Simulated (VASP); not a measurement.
# A first-principles U for Fe2As

What U does Fe2As call for? The start is a cell from a database of measured crystal structures.

Calculated with VASP 6.6.1; PBEsol, spin-polarised from a ferromagnetic start; plane waves and PAW (Fe, Fe, As), in the first sound run; inputs show where later runs differ.

The database entry behind the starting cell is an old determination (1935), so it need not match the best structure at ambient conditions.

## Step 1: The structure

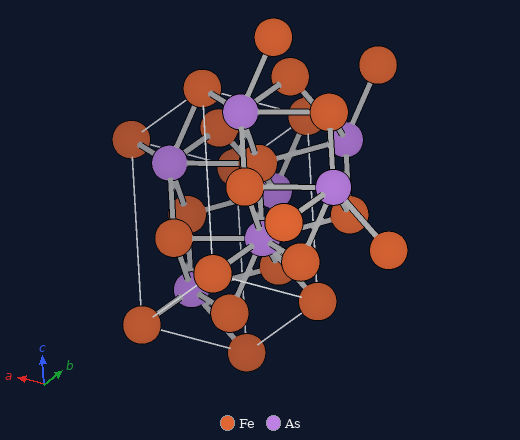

The starting structure, seen from a free direction (iron orange, arsenic purple). 1×2×1 cells are drawn. Some periodic images of atoms are drawn too.

As a file:

```cif
data_structure
_symmetry_space_group_name_H-M 'P 1'
_symmetry_Int_Tables_number 1
_cell_length_a 3.6270
_cell_length_b 3.6270
_cell_length_c 5.9730
_cell_angle_alpha 90.000
_cell_angle_beta 90.000
_cell_angle_gamma 90.000
_cell_volume 78.58
loop_
_atom_site_label
_atom_site_type_symbol
_atom_site_fract_x
_atom_site_fract_y
_atom_site_fract_z
_atom_site_occupancy
Fe1 Fe 0.50000 0.00000 0.67000 1
Fe2 Fe 0.00000 0.50000 0.33000 1
Fe3 Fe 0.50000 0.50000 0.00000 1
Fe4 Fe 0.00000 0.00000 0.00000 1
As5 As 0.50000 0.00000 0.26500 1
As6 As 0.00000 0.50000 0.73500 1
```

## Step 2: Ground state

The shifted atom is typed as a species of its own, and density and orbitals are saved as the common start.

INCAR

```
SYSTEM = Fe2As
PREC = Accurate
ENCUT = 350
EDIFF = 1E-06
NELM = 150
ISMEAR = 1
SIGMA = 0.1
LREAL = .FALSE.
ALGO = Normal
GGA = PS
NBANDS = 30
ISPIN = 2
MAGMOM = 3 3 3 3 0 0
LMAXMIX = 4
LORBIT = 11
LWAVE = .TRUE.
LCHARG = .TRUE.
KPAR = 2
AMIX = 0.2
BMIX = 1E-04
AMIX_MAG = 0.8
BMIX_MAG = 1E-04
```

POSCAR

```
Fe2As
1.0
    3.6270000000      0.0000000000      0.0000000000
    0.0000000000      3.6270000000      0.0000000000
    0.0000000000      0.0000000000      5.9730000000
Fe Fe As
1 3 2
Direct
    0.5000000000      0.0000000000      0.6700000000
    0.0000000000      0.5000000000      0.3300000000
    0.5000000000      0.5000000000      0.0000000000
    0.0000000000      0.0000000000      0.0000000000
    0.5000000000      0.0000000000      0.2650000000
    0.0000000000      0.5000000000      0.7350000000
```

KPOINTS

```
Automatic mesh
0
Gamma
4 4 3
0 0 0
```

PAW data sets: Fe, Fe and As (PBE family, release 64).

The run is started by

```bash
$ mpirun -np 2 vasp_std
```

What it wrote:

```text
[banner, memory and clock lines left out]
running    2 mpi-ranks, on    1 nodes
 distrk:  each k-point on    1 cores,    2 groups
 distr:  one band on    1 cores,    1 groups

 POSCAR found type information on POSCAR FeFeAs
 POSCAR found :  3 types and       6 ions
|                                                                             |
|               ----> ADVICE to this user running VASP <----                  |
|                                                                             |
|     You enforced a specific xc type in the INCAR file but a different       |
|     [... a line on the potential file left out ...]
|     I HOPE YOU KNOW WHAT YOU ARE DOING!                                     |
|                                                                             |

 LDA part: xc-table for (Slater+PW92), standard interpolation
 POSCAR, INCAR and KPOINTS ok, starting setup
 FFT: planning ... GRIDC
 FFT: planning ... GRID_SOFT
 FFT: planning ... GRID
 WAVECAR not read
 entering main loop
       N       E                     dE             d eps       ncg     rms          rms(c)
DAV:   1     0.270620544269E+03    0.27062E+03   -0.14081E+04  1440   0.120E+03
DAV:   2    -0.288796694906E+02   -0.29950E+03   -0.28574E+03  1440   0.324E+02
DAV:   3    -0.499373313627E+02   -0.21058E+02   -0.19351E+02  1746   0.102E+02
DAV:   4    -0.508104600942E+02   -0.87313E+00   -0.85924E+00  1716   0.208E+01
DAV:   5    -0.508364002248E+02   -0.25940E-01   -0.25921E-01  1756   0.295E+00    0.250E+01
DAV:   6    -0.539376698807E+02   -0.31013E+01   -0.37500E+01  2216   0.877E+01    0.426E+01
DAV:   7    -0.478216939994E+02    0.61160E+01   -0.36282E+01  2178   0.807E+01    0.185E+01
DAV:   8    -0.466484456275E+02    0.11732E+01   -0.47570E+00  2418   0.321E+01    0.755E+00
DAV:   9    -0.465383508745E+02    0.11009E+00   -0.77944E-01  1882   0.105E+01    0.396E+00
DAV:  10    -0.465016847979E+02    0.36666E-01   -0.15198E-01  1886   0.408E+00    0.246E+00
DAV:  11    -0.465285780730E+02   -0.26893E-01   -0.16011E-01  2198   0.540E+00    0.345E+00
DAV:  12    -0.464944210586E+02    0.34157E-01   -0.14744E-01  2308   0.517E+00    0.106E+00
DAV:  13    -0.464924334894E+02    0.19876E-02   -0.11953E-02  1936   0.117E+00    0.520E-01
DAV:  14    -0.464919371901E+02    0.49630E-03   -0.21616E-03  1906   0.441E-01    0.229E-01
DAV:  15    -0.464918673506E+02    0.69839E-04   -0.93102E-04  1978   0.376E-01    0.118E-01
DAV:  16    -0.464918862355E+02   -0.18885E-04   -0.20425E-04  1972   0.215E-01    0.537E-02
DAV:  17    -0.464918796481E+02    0.65875E-05   -0.32833E-05  1944   0.674E-02    0.331E-02
DAV:  18    -0.464918749602E+02    0.46878E-05   -0.16100E-05  2040   0.531E-02    0.152E-02
DAV:  19    -0.464918760773E+02   -0.11171E-05   -0.60937E-06  1136   0.246E-02    0.106E-02
DAV:  20    -0.464918767038E+02   -0.62645E-06   -0.87959E-07   720   0.188E-02
   1 F= -.46491877E+02 E0= -.46493509E+02  d E =0.489617E-02  mag=     6.0691
 writing wavefunctions
```

Run time: 31 s. Hardware: 2 MPI ranks of AMD EPYC 7R43, shared host; peak memory 0.28 GiB.

Lines that name or quote the potential files are left out of all logs, and their timing lines are given in words.

Parts of OUTCAR (step 2):

```text
ion  position               nearest neighbor table
   1  0.500  0.000  0.670-   5 2.42   6 2.59   6 2.59   6 2.59   6 2.59   3 2.68   4 2.68   4 2.68
                             3 2.68
   2  0.000  0.500  0.330-   6 2.42   5 2.59   5 2.59   5 2.59   5 2.59   3 2.68   3 2.68   4 2.68
                             4 2.68
   3  0.500  0.500  0.000-   5 2.41   6 2.41   5 2.41   6 2.41   4 2.56   4 2.56   4 2.56   4 2.56
                             2 2.68   1 2.68   2 2.68   1 2.68
   4  0.000  0.000  0.000-   5 2.41   6 2.41   6 2.41   5 2.41   3 2.56   3 2.56   3 2.56   3 2.56
                             1 2.68   2 2.68   2 2.68   1 2.68
   5  0.500  0.000  0.265-   3 2.41   4 2.41   3 2.41   4 2.41   1 2.42   2 2.59   2 2.59   2 2.59
                             2 2.59
   6  0.000  0.500  0.735-   3 2.41   4 2.41   4 2.41   3 2.41   2 2.42   1 2.59   1 2.59   1 2.59
                             1 2.59

  LATTYP: Found a simple tetragonal cell.
 ALAT       =     3.6270000000
 C/A-ratio  =     1.6468155500

 Subroutine GETGRP returns: Found  8 space group operations
 (whereof  4 operations were pure point group operations)

The static configuration has the point symmetry C_2v.
 The point group associated with its full space group is C_4v.

 Found     12 irreducible k-points:

   k-points           NKPTS =     12   k-points in BZ     NKDIM =     12   number of bands    NBANDS=     30

   dimension x,y,z NGX =    24 NGY =   24 NGZ =   36
   dimension x,y,z NGXF=    48 NGYF=   48 NGZF=   72

   ENCUT  =  350.0 eV  25.72 Ry    5.07 a.u.   5.53  5.53  9.11*2*pi/ulx,y,z

   NELECT =      42.0000    total number of electrons

 k-points in reciprocal lattice and weights: Automatic mesh
   0.00000000  0.00000000  0.00000000       0.021
   0.25000000  0.00000000  0.00000000       0.083
   0.50000000  0.00000000  0.00000000       0.042
   0.25000000  0.25000000  0.00000000       0.083
   0.50000000  0.25000000  0.00000000       0.083
   0.50000000  0.50000000  0.00000000       0.021
   0.00000000  0.00000000  0.33333333       0.042
   0.25000000  0.00000000  0.33333333       0.167
   0.50000000  0.00000000  0.33333333       0.083
   0.25000000  0.25000000  0.33333333       0.167
   0.50000000  0.25000000  0.33333333       0.167
   0.50000000  0.50000000  0.33333333       0.042

 average (electrostatic) potential at core
       1 -42.2765       2 -42.2765       3 -42.1177       4 -42.1177       5 -48.0732
       6 -48.0732

 E-fermi :   6.8702

 spin component 1
 k-point     1 :       0.0000    0.0000    0.0000
  band No.  band energies     occupation
    ...
     20       5.6656      1.00000
     21       6.2284      1.00000
     22       6.2739      1.00000
     23       6.2739      1.00000
     24       6.4745      1.00000
     25       7.3805     -0.00000
     26       8.2731     -0.00000
     27       9.1019      0.00000
     28       9.1019      0.00000
     29       9.1144      0.00000
    ...

 k-point     2 :       0.2500    0.0000    0.0000
  band No.  band energies     occupation
    ...
     20       5.7457      1.00000
     21       5.9743      1.00000
     22       6.2339      1.00000
     23       6.2514      1.00000
     24       6.2720      1.00000
     25       7.4708     -0.00000
     26       7.5977     -0.00000
     27       8.2609     -0.00000
     28       9.6570      0.00000
     29      11.2249      0.00000
    ...

 k-point     3 :       0.5000    0.0000    0.0000
  band No.  band energies     occupation
    ...
     20       5.5111      1.00000
     21       5.7452      1.00000
     22       5.7452      1.00000
     23       6.4125      1.00000
     24       6.4125      1.00000
     25       7.1845     -0.00004
     26       7.1845     -0.00004
     27       9.4958      0.00000
     28       9.4958      0.00000
     29      11.6375      0.00000
    ...

 k-point     4 :       0.2500    0.2500    0.0000
  band No.  band energies     occupation
    ...
     20       5.6741      1.00000
     21       5.8948      1.00000
     22       6.0442      1.00000
     23       6.1142      1.00000
     24       6.1477      1.00000
     25       7.2898     -0.00000
     26       7.6354     -0.00000
     27       7.6824     -0.00000
     28       7.9829     -0.00000
     29      11.4185      0.00000
    ...

 k-point     5 :       0.5000    0.2500    0.0000
  band No.  band energies     occupation
    ...
     20       5.4164      1.00000
     21       6.0342      1.00000
     22       6.0342      1.00000
     23       6.2779      1.00000
     24       6.2779      1.00000
     25       7.0448     -0.01656
     26       7.0449     -0.01656
     27       7.5840     -0.00000
     28       7.5840     -0.00000
     29      10.6048      0.00000
    ...

 k-point     6 :       0.5000    0.5000    0.0000
  band No.  band energies     occupation
    ...
     22       6.0846      1.00000
     23       6.1979      1.00000
     24       6.1980      1.00000
     25       6.4155      1.00000
     26       6.4155      1.00000
     27       7.3473     -0.00000
     28       7.3473     -0.00000
     29       9.1884      0.00000
     30       9.1884      0.00000

  Total       -5.5822183     -5.5822183     -7.3431694      0.0000000      0.0000000      0.0000000
  in kB     -113.8229326   -113.8229326   -149.7291989      0.0000000      0.0000000      0.0000000
  external PRESSURE =    -125.7916881 kB  Pullay stress =       0.0000000 kB

  energy-cutoff  :      350.00
  volume of cell :       78.58
      direct lattice vectors                 reciprocal lattice vectors
     3.627000000  0.000000000  0.000000000     0.275709953  0.000000000  0.000000000
     0.000000000  3.627000000  0.000000000     0.000000000  0.275709953  0.000000000
     0.000000000  0.000000000  5.973000000     0.000000000  0.000000000  0.167420057

 POSITION                                       TOTAL-FORCE (eV/Angst)
 -----------------------------------------------------------------------------------
      1.81350      0.00000      4.00191         0.000000      0.000000      0.177825
      0.00000      1.81350      1.97109         0.000000      0.000000     -0.177916
      1.81350      1.81350      0.00000         0.000000      0.000000      0.000122
      0.00000      0.00000      0.00000         0.000000      0.000000      0.000122
      1.81350      0.00000      1.58285         0.000000      0.000000     -0.198882
      0.00000      1.81350      4.39015         0.000000      0.000000      0.198730
 -----------------------------------------------------------------------------------
    total drift:                                0.000000     -0.000000      0.000197

  FREE ENERGIE OF THE ION-ELECTRON SYSTEM (eV)
  ---------------------------------------------------
  free  energy   TOTEN  =       -46.4918767038 eV

  energy  without entropy=      -46.4967728744  energy(sigma->0) =      -46.49350876

 total charge
# of ion       s       p       d       tot
------------------------------------------
    1        0.356   0.389   6.321   7.065
    2        0.356   0.389   6.321   7.065
    3        0.417   0.559   6.456   7.432
    4        0.417   0.559   6.456   7.432
    5        1.181   1.548   0.118   2.847
    6        1.181   1.548   0.118   2.847
--------------------------------------------------
tot          3.908   4.991  25.790  34.689

 magnetization (x)
# of ion       s       p       d       tot
------------------------------------------
    1        0.013  -0.000   2.167   2.180
    2        0.013  -0.000   2.167   2.180
    3       -0.003  -0.011   0.976   0.962
    4       -0.003  -0.011   0.976   0.962
    5        0.005  -0.069  -0.005  -0.069
    6        0.005  -0.069  -0.005  -0.069
--------------------------------------------------
tot          0.030  -0.162   6.275   6.144

[... 6 further parts left out ...]
```

The magnetic state follows from one typed start and may not be the lowest. The k-mesh is coarse for a metal. LASPH is off, so gradient terms of the non-spherical density inside the spheres are left out; for open d or f shells this can shift gaps and moments. The PAW data sets were made with PBE, which is usual practice but a small mismatch for other functionals.

Numbers from this step:

```
electronic cycles                                 : 20
electrons                                         : 42
free energy (TOTEN)                               : -46.49 eV
energy at zero smearing                           : -46.49 eV
Fermi energy                                      : 6.870 eV
moment of the cell, from the last line of the log : 6.07 μB
metallic                                          : yes
```

Spin moment in the PAW sphere by atom:

```
atom  spin moment in the PAW sphere (μB)
 Fe1                                2.18
 Fe2                                2.18
 Fe3                                0.96
 Fe4                                0.96
 As5                               -0.07
 As6                               -0.07
```

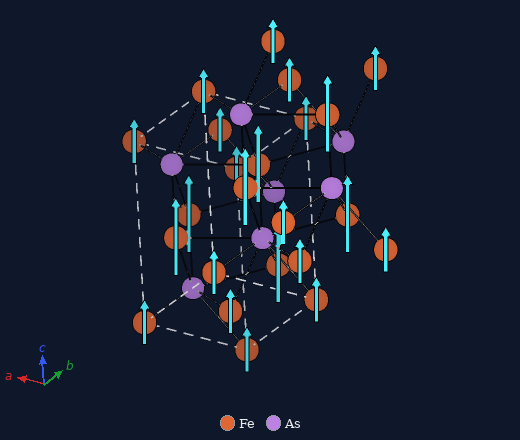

Spin moment in the PAW sphere as arrows, the longest 2.18 μB. Up and down stand for the sign. Arrows give size and sign along the axis of quantisation, drawn up and down the page. Each arrow also spans its atom, so small moments look longer than they are. 1×2×1 cells are drawn. Some periodic images of atoms are drawn too.

Force by atom:

```
atom  x (eV/Å)  y (eV/Å)  z (eV/Å)   size
 Fe1     0.000     0.000     0.178  0.178
 Fe2     0.000     0.000    -0.178  0.178
 Fe3     0.000     0.000     0.000  0.000
 Fe4     0.000     0.000     0.000  0.000
 As5     0.000     0.000    -0.199  0.199
 As6     0.000     0.000     0.199  0.199
```

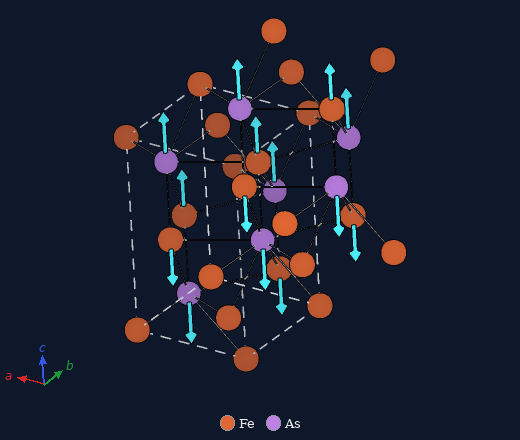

Force as arrows, the longest 0.199 eV/Å. 1×2×1 cells are drawn. Some periodic images of atoms are drawn too.

[end of part 1 of 4]

[Lines on the potential files, build, host, timing and source positions are cut from VASP's logs without a mark.]

[Logs are printed without paths, hosts, clocks, repeated set-up lines and the standing remarks that a program may print on its own settings, such as how far it seeks lower states.]

[Hosts, paths, dates, database ids (printed as entryN), source tags and the programs' standing remarks are cut or masked in the printed files.]

[Runs that stopped without an error message from VASP are left out.]

[In band tables of VASP the shares of atoms and orbitals are scaled to a sum of 1 inside the atoms' spheres.]
